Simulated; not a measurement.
PtS₂N₂ (slab)

```cif
data_structure
_symmetry_space_group_name_H-M 'P 1'
_symmetry_Int_Tables_number 1
_cell_length_a 3.5415
_cell_length_b 3.5415
_cell_length_c 20.9835
_cell_angle_alpha 90.000
_cell_angle_beta 90.000
_cell_angle_gamma 120.000
_cell_volume 227.92
loop_
_atom_site_label
_atom_site_type_symbol
_atom_site_fract_x
_atom_site_fract_y
_atom_site_fract_z
_atom_site_occupancy
S1 S 0.66667 0.33333 0.19063 1
Pt1 Pt 0.00000 0.00000 0.24980 1
S2 S 0.33333 0.66667 0.30898 1
N1 N 0.33333 0.83333 0.44719 1
N2 N 0.33333 0.83333 0.49961 1
```

A point of a scan over the structure, not its minimum; not relaxed (largest force 0.4 eV/Å); PAW files of the earlier set (soft_1).

These are results of an electronic-structure code, DFT PBE+D3(BJ), scalar-relativistic, plane waves, PAW, not measurements.

In a PAW calculation such maps are meaningful between the atoms, not at the nuclei.

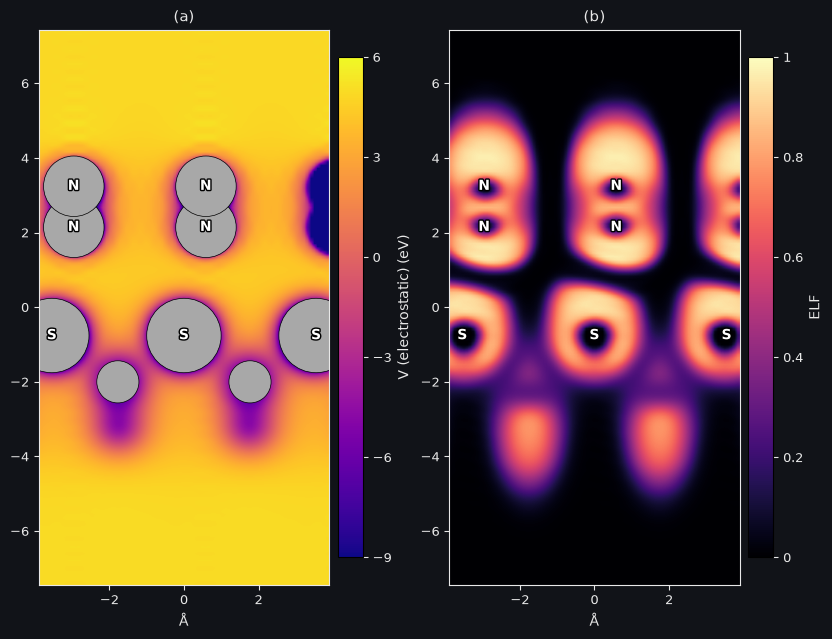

Figure 1. (a) electrostatic potential energy of an electron; (b) ELF on the (100) plane of the calculation cell, a cut from vacuum to vacuum. Grey discs cover the atomic cores in the potential map.

**Interpret the plot.**

- The plane passes through S and N nuclei.
- N–N (1.10 Å): the ELF peaks at about 0.85 between the atoms (inside overlapping PAW spheres, so only a guide); a multiple bond.
- The ELF also peaks beside N, away from the bonds: lone-pair regions.
- Outside the cores the potential energy rises away from the atoms and is highest in the vacuum; its zero is arbitrary.

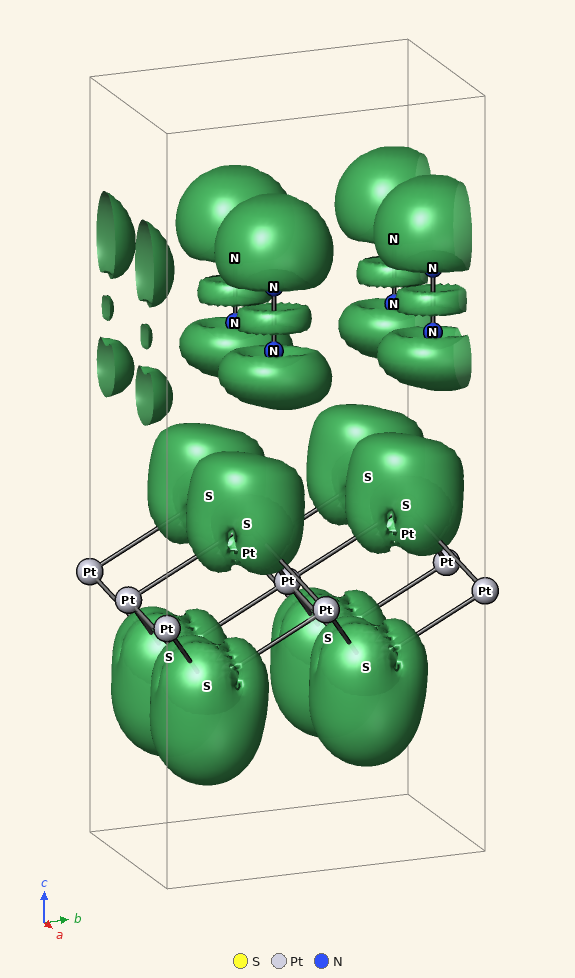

Figure 2. Isosurface of the ELF at 0.75 (green), seen slightly off an axis. Core shells and regions of very low density are left out. Sticks mark near contacts.

**What do the ELF domains correspond to?**

The surface consists of one region between bonded N–N atoms (shared pairs), two lobes on N, pointing away from the bonds (lone pairs) and two regions wrapped around S (the valence shell of each), counted in one cell of 5 atoms. Counts are for one cell; the picture repeats the cell along the surface. Profiles from the grid: Pt–S (2.39 Å): the ELF peaks at about 0.90 in the valence shell of S, 0.8 Å from its nucleus, and is about 0.45 at the midpoint.

**Does the calculation give a band gap?**

It is gapped, with a Kohn–Sham gap of 1.8 eV on the k-point mesh (the band edges may lie off the mesh, which would make the gap smaller).

Timing: the PBE+D3(BJ) single point behind this (5 atoms in its input) took 29 s of wall time on one thread of Arm Neoverse V2, with a peak memory of 0.47 GiB. Command: `dft run input.yaml --threads 1 --pin off --max-ram 3072MiB --backend cpu --events-out ev --progress --plain --runs-dir out`. The host was shared, so the time is rough. The program was a development build.
